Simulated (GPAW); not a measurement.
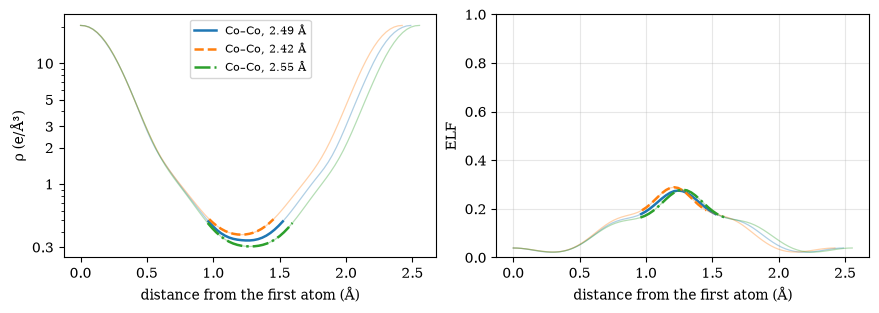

Figure 1: Co. Valence pseudo-density and electron localisation function along straight lines between neighbouring atoms. Thin, pale parts lie inside the atomic spheres.

Space group P-3m1; a structure from a database of computed crystals, not necessarily the ambient phase; not relaxed (largest force 0.5 eV/Å); spin-polarised.

The calculation used GPAW 26.7.0, Kohn-Sham DFT of a periodic cell, PBE, GPAW PAW data sets (gpaw-data 1.2.1).

The density is the valence pseudo-density of a PAW calculation; it isn't the true density close to the nuclei.

Input

```
from ase import Atoms
from ase.dft.bandgap import bandgap
from ase.io import write
from ase.units import Bohr, GPa
from gpaw import GPAW, PW
from gpaw.elf import elf_from_dft_calculation

atoms = Atoms(['Co', 'Co'],
              cell=[[2.4873648738, 0.0, 0.0],
                    [-1.2436824369, 2.1541211692, 0.0],
                    [0.0, 0.0, 4.0632895034]],
              scaled_positions=[[0.3333333333, 0.6666666667, 0.740139],
                                [0.6666666667, 0.3333333333, 0.259861]],
              pbc=True)
atoms.set_initial_magnetic_moments([2.0, 2.0])

calc = GPAW(mode=PW(600),
            xc='PBE',
            kpts={'size': (12, 12, 7), 'gamma': True},
            occupations={'name': 'fermi-dirac', 'width': 0.05},
            nbands=21,
            convergence={'density': 1e-05, 'energy': 1e-05},
            maxiter=150,
            txt='gpaw.txt')
atoms.calc = calc
energy = atoms.get_potential_energy()
forces = atoms.get_forces()
stress = atoms.get_stress()
calc.write('gs.gpw')
write('result.traj', atoms)
print(f'Energy: {energy:.6f} eV')
print('Forces (eV/A):')
print(forces.round(4))
print('Stress (GPa):', (stress / GPa).round(3))
print('Moments:', calc.get_magnetic_moments().round(3))
print('Fermi level:', round(calc.get_fermi_level(), 4), 'eV')
print(f'Gap: {bandgap(calc)[0]:.4f} eV, direct: {bandgap(calc, direct=True)[0]:.4f} eV')

# fields on the real-space grid
write('density.cube', atoms, data=calc.get_pseudo_density() * Bohr**3)
write('potential.cube', atoms, data=calc.get_electrostatic_potential())
write('spin.cube', atoms, data=(calc.get_pseudo_density(spin=0) - calc.get_pseudo_density(spin=1)) * Bohr**3)
write('elf.cube', atoms, data=elf_from_dft_calculation(calc).data)
```

Launched as:

```sh
OMP_NUM_THREADS=1 python run.py
```

Below, planes, directions and counts refer to the conventional cell (a = 2.49 Å, b = 2.49 Å, c = 4.06 Å, α = 90.00°, β = 90.00°, γ = 120.00°).

Compare the contacts.

Co–Co (2.49 Å): the density is about 0.34 e/Å³ at the midpoint; the ELF is about 0.30 at the midpoint; no shared electron pair shows on this line.
Co–Co (2.42 Å): the density is about 0.38 e/Å³ at the midpoint; the ELF is about 0.30 at the midpoint (no localised pair shows between them).
Co–Co (2.55 Å): the density is about 0.3 e/Å³ at the midpoint; the ELF is about 0.30 at the midpoint (no shared electron pair shows on this line).

Run time: the PBE single point behind this (2 atoms in its input) took 66 s of wall time on one thread of Arm Neoverse V2. The host was shared with other jobs, which can slow a run.
